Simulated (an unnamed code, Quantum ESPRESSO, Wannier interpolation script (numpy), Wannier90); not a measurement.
**Spin Hall response of Tl**

Wanted: a Wannier model of Tl with spin–orbit coupling and its spin Hall conductivity.

Program: the unnamed code. Level of theory: PBEsol, plane waves, spinors with spin–orbit coupling; Wannier interpolation. Results are calculated unless marked as measured.

## Step 1: Starting point

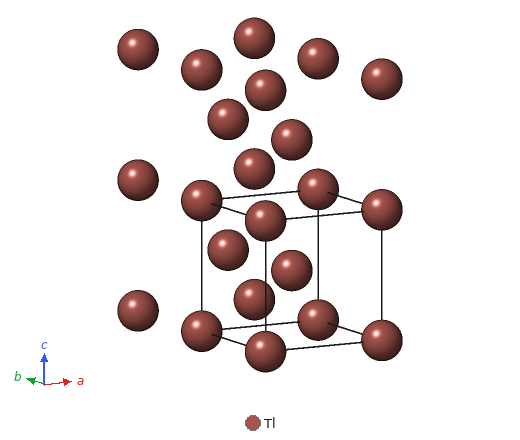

Start, viewed from a free direction; thallium brown. 1×2×2 cells are drawn. This picture shows the conventional cell, with its axes. Some periodic images of atoms are drawn too.

The cell is taken from the Materials Project. This is not the structure that the element takes at ambient conditions.

## Step 2: SCF on spinors

A spin Hall current needs spin–orbit coupling here, so the states are spinors from the start. The run fixes the density and the energy scale for the windows of the Wannier step. A path through the zone is solved too, as a test for the model.

File input.yaml:

```yaml
crystal:
  lattice:
    - [-1.9559951735, 1.9559951735, 1.9559951735]
    - [1.9559951735, -1.9559951735, 1.9559951735]
    - [1.9559951735, 1.9559951735, -1.9559951735]
  atoms:
    - { symbol: Tl, position: [0.0, 0.0, 0.0] }
kpoints:
  mp_grid: { grid: [8, 8, 8] }
  band_path:
    path:
      - [0.0, 0.0, 0.0]
      - [0.5, -0.5, 0.5]
      - [0.0, 0.0, 0.5]
      - [0.0, 0.0, 0.0]
      - [0.25, 0.25, 0.25]
      - [0.5, -0.5, 0.5]
    npoints: 15
scf:
  occupations: { method: fermi_dirac, width: 0.05 }
  n_extra_bands: 7
  max_iter: 120
hamiltonian:
  xc: pbesol
magnetization:
  noncollinear: true
  spin_orbit: true
output:
  write_bands: true
  eigenvalues: true
checkpoint:
  write: ck
```

The run is started by

```console
> dft run input.yaml --threads 2 --pin off --max-ram 6144MiB --backend cpu --events-out ev --progress --plain --runs-dir out
```

Numbers of over 12 decimals in the logs are rounded to 6 here.

Log:

```text
scf.n_extra_bands = 7 over 13 filled bands (N_el = 13.0): the run solves 20 bands
Engine: dft, aarch64-unknown-linux-gnu
Pseudopotentials: kind: paw_fr
Pseudopotential: Tl, paw_fr, valence charge 13, recommended cutoff 420 eV (normal), Tl.paw#standard-fr
Functional definition: PBEsol
  exchange = pbesol_x
  correlation = pbesol_c
non-collinear run that drives no moment, with spin-orbit: no starting moment large enough to seed its density (crystal.atoms[].spin), no starting occupations that ask for one, no magnetisation constraint and no magnetic field, so the semilocal B_xc is pinned to zero
Crystal: 1 atoms, lattice volume = 29.934 Å³
Basis set: ecut = 420 eV, 603 PW (Γ)
Bands: 20, of which v1, the nominal top of the filled ones, is band 13 counted from 1 (12 counted from 0)
Symmetry: 48 space group operations + 48 with time reversal
Magnetic group: BNS 229.141 (UNI 1643), of the structure as read, at distance tolerance 3.1e-5 Å
k-points: 29 of 512
Projection manifold: j_resolved (fully-relativistic pseudo-atomic orbitals)
Non-local potential: Tl, projectors of the file, l = 0: 2, l = 1: 4, l = 2: 4, l = 3: 2
PAW form: soft (Blöchl's): semilocal exchange-correlation on the pseudo side does not see the compensation charge
PAW frozen core: Tl, regenerated for the run's functional, and the local potential with it (the file was generated under x = pbe(κ = 0.804, μ = 0.219515), c = pbe(β = 0.066725))
PAW one-centre angular grid: Tl, 590 points (default); XC on 64 Gauss nodes
Initial density: superposition of atomic densities (chi_scale 0.1, normalization cell)
Initial wavefunctions: pseudopotential atomic-orbital guess
Functional: x = pbesol(κ = 0.804, μ = 0.123457), c = pbesol(β = 0.046)
SCF iter   1: F=—  HF=-11330.667955 eV  |F-HF|=—  |Δ(HF+E_count)|=         —  Δρ=1.31e-2  dr2=7.46e-2  dr2_m=0.00e0 (ungated)  ethr=3.10e-3  |M|=0.00e0 ∫|m|=0.00e0 μB  |m|>n=0.0e0 m-floor=0.0e0 τ_xc=0.0e0  β_m=0.30  ⟨swp⟩=10.4  Hψ=1882  notcnv=0
preconditioner: auto → Kerker (q_TF=auto, 2.374 Å⁻¹)  [metal: Δε(μ)=0.108 eV  Ē_g=15.569 eV  σ=0.050 eV  W_gap=0.43  n_scr=12 (ndim 8)  ℏωp=24.5 eV  f_vac=0.000  D(μ)=1.57/eV (n_scr^D=12)]
spin=Noncollinear: Kerker preconditioning applied to the charge; magnetization (m_x, m_y, m_z) channels mix plain (no charge-response kernel on spin).
SCF iter   2: F=—  HF=-11330.649990 eV  |F-HF|=—  |Δ(HF+E_count)|=   1.80e-2  Δρ=9.15e-3  dr2=3.70e-2  dr2_m=0.00e0 (ungated)  ethr=5.74e-4  |M|=0.00e0 ∫|m|=0.00e0 μB  |m|>n=0.0e0 m-floor=0.0e0 τ_xc=0.0e0  β_m=0.62  ⟨swp⟩=1.2  Hψ=414  notcnv=0
SCF iter   3: F=—  HF=-11330.636511 eV  |F-HF|=—  |Δ(HF+E_count)|=   1.35e-2  Δρ=2.39e-3  dr2=1.31e-3  dr2_m=0.00e0 (ungated)  ethr=2.85e-4  |M|=0.00e0 ∫|m|=0.00e0 μB  |m|>n=0.0e0 m-floor=0.0e0 τ_xc=0.0e0  β_m=0.81  ⟨swp⟩=2.0  Hψ=527  notcnv=0  defer=46
SCF iter   4: F=—  HF=-11330.636458 eV  |F-HF|=—  |Δ(HF+E_count)|=   5.31e-5  Δρ=3.06e-4  dr2=3.06e-5  dr2_m=0.00e0 (ungated)  ethr=1.01e-5  |M|=0.00e0 ∫|m|=0.00e0 μB  |m|>n=0.0e0 m-floor=0.0e0 τ_xc=0.0e0  β_m=0.90  ⟨swp⟩=1.8  Hψ=495  notcnv=0  defer=54
SCF iter   5: F=—  HF=-11330.636473 eV  |F-HF|=—  |Δ(HF+E_count)|=   1.48e-5  Δρ=1.00e-4  dr2=2.29e-6  dr2_m=0.00e0 (ungated)  ethr=2.35e-7  |M|=0.00e0 ∫|m|=0.00e0 μB  |m|>n=0.0e0 m-floor=0.0e0 τ_xc=0.0e0  β_m=0.95  ⟨swp⟩=2.3  Hψ=334  notcnv=0  defer=54
SCF iter   6: F=-11330.636475 eV  HF=-11330.636475 eV  |F-HF|=5.11e-8  |Δ(HF+E_count)|=   1.73e-6  Δρ=1.44e-5  dr2=5.55e-8  dr2_m=0.00e0 (ungated)  ethr=7.69e-10  |M|=0.00e0 ∫|m|=0.00e0 μB  |m|>n=0.0e0 m-floor=0.0e0 τ_xc=0.0e0  ⟨swp⟩=5.0  Hψ=1015  notcnv=0
SCF 1 converged in 6 iterations: F = -11330.636475 eV  dr2 = 5.55e-8
  greatest PAW one-centre occupation: 0.961 electrons in one spin orbital (limit 2), on the Tl atom at site 0 (counted from 0), in its partial waves of l = 2
NSCF: frozen V_eff on 76 k-points
SCF converged after 6 iterations
Magnetization: |M| = 0.0000 μB,  M = (+0.0000, +0.0000, +0.0000) μB
Absolute magnetization: 0.0000 μB (∫|m|)
  site 0: m = (+0.0000, +0.0000, +0.0000) μB, |m| = 0.0000 μB  (R = 1.40 Å)
Free energy (F): -11330.636475 eV
Harris-Foulkes:  -11330.636475 eV  (|F-HF|=5.11e-8)
Internal energy: -11330.624978 eV  (E = F + TS)
E sigma→0 (E₀):  -11330.630726 eV
Entropy (-TS):   -0.011497 eV (-11.497 meV/atom)
Fermi energy:    9.403172 eV
--- Per-component energies (eV) ---
  E_band       = -1.265455
  E_kinetic    = 333.603280
  E_local      = -900.414115  (includes V_loc(G=0)·N_el)
  E_nonlocal   = 318.350194
  E_hartree    = 331.289692
  E_xc         = -228.600713
  E_vxc        = -142.219947  (∫ρ·V_xc dr)
  E_paw        = -10052.971104  (= ΣΔE_a)
  E_vpaw       = -273.164857  (= ΣTr[D̂ρ^β])
  E_aug_tail   = 0.000033  (compensation charges beyond the density's cutoff)
  E_ewald      = -1131.932814
  E_core_change = 0.050569  (= ΣΔE_core)
  E_smearing   = -0.011497  (= −TS)
  E_closure    = 0.000000  (closes the sum)
  Σ components = -11330.636475   (vs F -11330.636475, Δ=0.00e0)
--- Band table (eV; the first three rows and the last of 29) ---
  k-point 0: bands = [... 9 lower, -0.7990, -0.1427, -0.1427, 17.5140, 17.5140, 20.9030, 20.9030, 20.9030, ... 3 higher]
  k-point 1: bands = [... 9 lower, -0.7725, 0.2018, 0.2018, 16.1463, 16.1463, 18.6199, 18.6199, 19.8507, ... 3 higher]
  k-point 2: bands = [... 9 lower, -0.6935, 1.2632, 1.2632, 12.6636, 12.6636, 16.5950, 16.5950, 18.2289, ... 3 higher]
  k-point 28: bands = [... 9 lower, -0.4226, 7.8063, 7.8063, 9.7854, 9.7854, 11.4897, 11.4897, 11.4897, ... 3 higher]
```

The job ended after 3.6 s (2 threads of Arm Neoverse V1, shared host; peak memory 0.33 GiB).

The column dr2 measures how far the density is from self-consistency, as an energy; F and HF (Harris–Foulkes) agree once it is small.

Numbers from this step:

```yaml
fermi_energy: 9.403 eV
```

The run, held to time reversal, converged; its Fermi energy lies at 9.40 eV on this program's zero.

## Step 3: Wannier functions

The dense sums are done on a tight-binding model made from this coarse mesh. The frozen window covers the Fermi energy, where the model has to be best; the outer window reaches high to give the trial orbitals states to project on.

Trial orbitals: Tl 6s, Tl 6p and Tl 5d (18 spinor functions). The windows are counted from the Fermi energy of the run before: outer to 16.5 eV above it, frozen to 0.9 eV.

input.yaml, the sections that differ from step 2:

```yaml
kpoints:
  mp_grid: { grid: [8, 8, 8] }
checkpoint:
  read: ck
output:
  wannier:
    kmesh: [5, 5, 5]
    projections:
      - { species: Tl, l: s, shell: 6 }
      - { species: Tl, l: p, shell: 6 }
      - { species: Tl, l: d, shell: 5 }
    seedname: w
    disentanglement: { window: [-4.09, 25.9], frozen_window: [-4.09, 10.3] }
# crystal, scf, hamiltonian, magnetization: as in step 2
```

Log:

```text
[...]
Crystal: 1 atoms, lattice volume = 29.934 Å³
Basis set: ecut = 420 eV, 603 PW (Γ)
Bands: 20, of which v1, the nominal top of the filled ones, is band 13 counted from 1 (12 counted from 0)
Symmetry: 48 space group operations + 48 with time reversal
[...]
k-points: 29 of 512
Projection manifold: j_resolved (fully-relativistic pseudo-atomic orbitals)
[...]
Stability of the state it starts from, as read at its close in the noncollinear treatment: not read negative (Ritz values of 1 − χ₀K, real part plus size of imaginary part, from 0.96 to 1.8, by its mixing steps under the symmetry group of the SCF that read it)
[...]
iter 1 solved again at ethr=1.06e-6 eV; its pass at ethr=3.10e-3 eV (dr2=1.38e-4 eV) is discarded
SCF iter   1: F=—  HF=-11330.636477 eV  |F-HF|=—  |Δ(HF+E_count)|=         —  Δρ=1.44e-5  dr2=5.47e-8  dr2_m=0.00e0 (ungated)  ethr=1.06e-6  |M|=0.00e0 ∫|m|=0.00e0 μB  |m|>n=0.0e0 m-floor=0.0e0 τ_xc=0.0e0  β_m=0.30  ⟨swp⟩=2.1  Hψ=2493  notcnv=0
eigensolver tolerance schedule: the retry pair's looser diagonalisation over-reported the residual by 2519.08 of it (diagonalisation noise at 6.22 of the residual, at the tolerance the schedule requests for it); recorded, not acted on — ethr = c·dr2/N_el stays at c = 1.0e-1
[...]
SCF iter   2: F=—  HF=-11330.636475 eV  |F-HF|=—  |Δ(HF+E_count)|=   2.09e-6  Δρ=1.19e-5  dr2=3.76e-8  dr2_m=0.00e0 (ungated)  ethr=4.21e-10  |M|=0.00e0 ∫|m|=0.00e0 μB  |m|>n=0.0e0 m-floor=0.0e0 τ_xc=0.0e0  β_m=0.65  ⟨swp⟩=5.0  Hψ=1024  notcnv=0
SCF iter   3: F=-11330.636475 eV  HF=-11330.636475 eV  |F-HF|=4.37e-10  |Δ(HF+E_count)|=   3.24e-8  Δρ=1.55e-6  dr2=6.96e-10  dr2_m=0.00e0 (ungated)  ethr=2.89e-10  |M|=0.00e0 ∫|m|=0.00e0 μB  |m|>n=0.0e0 m-floor=0.0e0 τ_xc=0.0e0  ⟨swp⟩=1.0  Hψ=746  notcnv=0
SCF 1 converged in 3 iterations: F = -11330.636475 eV  dr2 = 6.96e-10
[...]
NSCF: frozen V_eff on 12 k-points
the Wannier pass solved 12 of the 125 points of its mesh, and has the states at the others by symmetry: states obtained by the crystal's operations at points that were solved too leave a residual of 1.16e-13 eV (read by the count's bands and the next), within 5.56e-6 eV
[...]
SCF converged after 3 iterations
Magnetization: |M| = 0.0000 μB,  M = (+0.0000, +0.0000, +0.0000) μB
Absolute magnetization: 0.0000 μB (∫|m|)
  site 0: m = (+0.0000, +0.0000, +0.0000) μB, |m| = 0.0000 μB  (R = 1.40 Å)
Free energy (F): -11330.636475 eV
[...]
Internal energy: -11330.624977 eV  (E = F + TS)
E sigma→0 (E₀):  -11330.630726 eV
Entropy (-TS):   -0.011497 eV (-11.497 meV/atom)
Fermi energy:    9.403140 eV
[...]
--- Band table (eV; the first three rows and the last of 29) ---
  k-point 0: bands = [... 9 lower, -0.7992, -0.1426, -0.1426, 17.5139, 17.5139, 20.9030, 20.9030, 20.9030, ... 3 higher]
  k-point 1: bands = [... 9 lower, -0.7727, 0.2018, 0.2018, 16.1463, 16.1463, 18.6198, 18.6198, 19.8507, ... 3 higher]
  k-point 2: bands = [... 9 lower, -0.6937, 1.2632, 1.2632, 12.6635, 12.6635, 16.5950, 16.5950, 18.2289, ... 3 higher]
  k-point 28: bands = [... 9 lower, -0.4228, 7.8063, 7.8063, 9.7854, 9.7854, 11.4897, 11.4897, 11.4897, ... 3 higher]
```

Run time: 5 s. Hardware: 2 threads; peak memory 0.38 GiB; 8.7 s of CPU time.

The run wrote the overlaps, projections and energies for the next step.

## Step 4: Berry-phase sums

The spin Berry curvature peaks sharply where spin–orbit coupling splits states near the Fermi energy, so the sum is repeated on finer meshes, and a temperature smooths the occupation step.

A script picks the subspace from the projections, lowers the spread by a short descent, and takes spin and orbital operators from the orthonormalised projections. Pairs of states closer than 0.02 eV are damped in the spin and orbital sums (the key broadening serves the optics alone). Meshes are rounded to multiples of the Wannier mesh, and the results are averaged over the point group, which imposes its zeros and equalities. The tops of the windows are set anew from the energies on the Wannier mesh. 

File berry.in:

```
seed = w
model = projections
fermi_energy = 9.40317
temperature = 300
threads = 2
electrons = 13
meshes = 35 35 35  75 75 75  115 115 115
reduce_mesh = true
outer_window = -4.09 25.70
frozen_window = -4.09 11.98
subspace_iterations = 15
spread_steps = 150
start = atomic
broadening = 0.1
bands_file = bands.tsv
path = 0 0 0  0.5 -0.5 0.5  -0 0 0.5  0 0 0  0.25 0.25 0.25  0.5 -0.5 0.5
check_window = 1.5
```

The run is started by

```console
> python berry.py berry.in
```

Log:

```text
Wannier interpolation of Berry-phase quantities

 bands 36, functions 18, k-points 125 (5 5 5), neighbours 12
 states in the outer window: 18 to 34; frozen: 12 to 16
 subspace: Omega_I = 16.8656 A^2 after 15 iterations; least singular value of the projections 3.46e-01; spread descent 12 steps; share on the trial orbitals 0.9966
 total spread 25.4033 A^2
   n      centre (A)                     spread (A^2)
   1    0.0000    0.0000    0.0000     1.7049
   2    0.0000    0.0000    0.0000     1.7049
   3    0.0000    0.0000    0.0000     2.6240
   4    0.0000    0.0000    0.0000     2.6240
   5    0.0000    0.0000    0.0000     2.6241
   6    0.0000    0.0000    0.0000     2.6241
[...]
sums are averaged over 96 operations of the point group (48 with time reversal)
 Fermi level of the model for 13 electrons at 300 K: 9.3893 eV (-14 meV from the typed one)

 bands on the path within 1.5 eV of the Fermi level: miss against the run's own, r.m.s. 229.6 meV, largest 569 meV (218 levels)
 model ready after 4 s

 anomalous Hall conductivity at the Fermi level (S/cm)
   mesh            T = 0: yz          zx          xy    |  T: yz          zx          xy       seconds   points summed
   35   35   35          0.0         0.0         0.0  |         0.0         0.0         0.0      11.3     42875
   75   75   75          0.0         0.0         0.0  |         0.0         0.0         0.0       4.1     15000
  115  115  115          0.0         0.0         0.0  |         0.0         0.0         0.0      12.0     45500
 mesh 35 35 35: spin Hall z:xy x:yz y:zx    -343.9    -343.9    -343.9; orbital    1108.6    1108.6    1108.6; Nernst   0.000   0.000   0.000
 mesh 75 75 75: spin Hall z:xy x:yz y:zx    -342.6    -342.6    -342.6; orbital    1108.5    1108.5    1108.5; Nernst   0.000   0.000   0.000
 mesh 115 115 115: spin Hall z:xy x:yz y:zx    -342.9    -342.9    -342.9; orbital    1108.5    1108.5    1108.5; Nernst   0.000   0.000   0.000
 largest part removed by the averaging on the shifted mesh 35 35 35 (noise of model and mesh): ahc 0, shc 2, ohc 2

 at the Fermi level, T = 300 K: states below 13.000, density of states 0.495 /eV a cell
[...]
plasma energies xx yy zz (eV):    8.181    8.181    8.181
[...]
spin Hall conductivity ((hbar/e) S/cm); rows current, columns field
   x         0.0        0.0        0.0
             0.0        0.0     -342.9
             0.0      342.9        0.0
   y         0.0        0.0      342.9
             0.0        0.0        0.0
          -342.9        0.0        0.0
   z         0.0     -342.9        0.0
           342.9        0.0        0.0
             0.0        0.0        0.0
 orbital (atom-centred) Hall conductivity ((hbar/e) S/cm); rows current, columns field
   x         0.0        0.0        0.0
             0.0        0.0     1108.5
             0.0    -1108.5        0.0
   y         0.0        0.0    -1108.5
             0.0        0.0        0.0
          1108.5        0.0        0.0
   z         0.0     1108.5        0.0
         -1108.5        0.0        0.0
             0.0        0.0        0.0
[...]
done after 32 s
```

Elapsed: 32 s, on 2 threads; peak memory 0.2 GiB.

The model misses the run's bands near the Fermi energy by more than 50 meV r.m.s. or 400 meV, so its sums are not taken as properties.

This step gave:

| Quantity | Value |
| --- | --- |
| least singular value of the projections | 0.3463 |
| miss along the path near the Fermi energy, r.m.s. | 0.2296 eV |
| miss along the path near the Fermi energy, largest | 0.5691 eV |

## Step 5: A changed input

This run tests a mistake that is easy to make.

File berry.in:

```
seed = w
model = projections
fermi_energy = 9.40317
temperature = 300
threads = 2
meshes = 35 35 35  75 75 75
reduce_mesh = true
outer_window = -4.09 25.70
subspace_iterations = 15
spread_steps = 150
start = atomic
broadening = 0.1
use_projections = 1 3
frozen_window = -4.09 8.40
bands_file = bands.tsv
path = 0 0 0  0.5 -0.5 0.5  -0 0 0.5  0 0 0  0.25 0.25 0.25  0.5 -0.5 0.5
check_window = 1.5
```

The run is started by

```console
> python berry.py berry.in
```

Log:

```text
Wannier interpolation of Berry-phase quantities

 bands 36, functions 12, k-points 125 (5 5 5), neighbours 12
 states in the outer window: 18 to 34; frozen: 12 to 14
 Error: more frozen states than functions at some k-point
```

Run time: 1.1 s. Hardware: 2 threads; peak memory 0.2 GiB.

The run ended with an error.

The program's message: “Error: more frozen states than functions at some k-point”

The change that led to it: use_projections = "1 3" and frozen_window = "-4.09 8.40".

Without p functions the model has too few functions for the states around the Fermi energy. The p orbitals have to be projected too.

[end of part 1 of 2]

[Logs and program files are shortened in this print: banners, set-up blocks, solver, clock and traceback lines can be left out without a mark of their own.]

[Logs are printed without paths, hosts, clocks, repeated set-up lines and the standing remarks that a program may print on its own settings, such as how far it seeks lower states.]

[Hosts, paths, dates, database ids (printed as entryN), source tags and the programs' standing remarks are cut or masked in the printed files.]

[Where a cell is said to come from a database of computed structures, the database is the Materials Project.]

[Lattice constants of own cells that a recipe calls measured were typed without a cited source.]

[This study's Quantum ESPRESSO runs used version 7.5.]
